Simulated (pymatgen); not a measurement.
# CoPtO₂: neutron powder diffraction

CoPtO₂ is trigonal, space group R3̄m (No. 166). What is shown is a simulation from the crystal structure: neutrons of 1.1545 Å, from 1° to 80°, kinematic theory, the atoms at rest. Lines under 2 % of the strongest are left out.

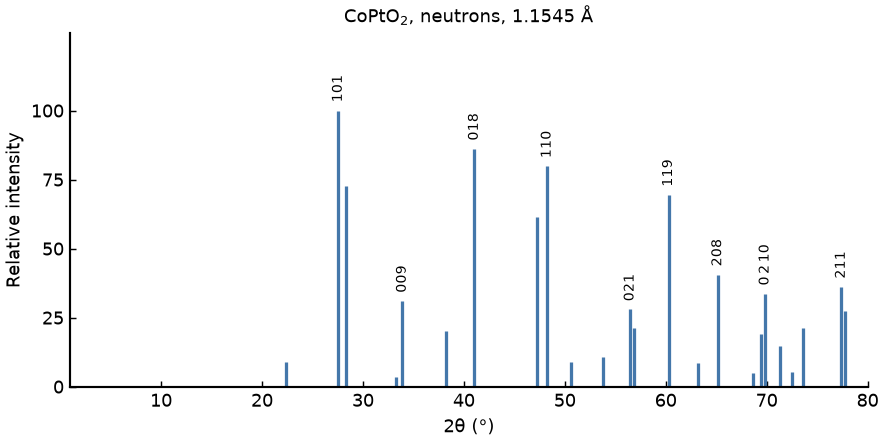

## Exercises

1. What d belongs to the highest line, at 2θ = 27.56°?
2. Where would the line at 77.39° stand with neutrons of 1.54 Å?
3. (110) stands at 48.25° and (009) at 33.90°. What are a and c of this trigonal cell?

## Answers

1. d = λ / (2 sin θ) = 1.1545 / (2 × sin 13.780°) = 2.423 Å; the planes are (101).
2. The spacing stays at 0.923 Å, so sin θ = 1.54 / (2 × 0.923) = 0.8342 and 2θ = 113.0°.
3. (110) gives a = d√(4(h² + hk + k²)/3) = 1.412 × 2.000 = 2.82 Å; (009) gives c = 9d = 9 × 1.980 = 17.82 Å.

The run (pymatgen, neutron powder pattern, CoPtO2) took 6.1 s on 1 thread of AMD EPYC 7R43 (Zen 3), shared host.
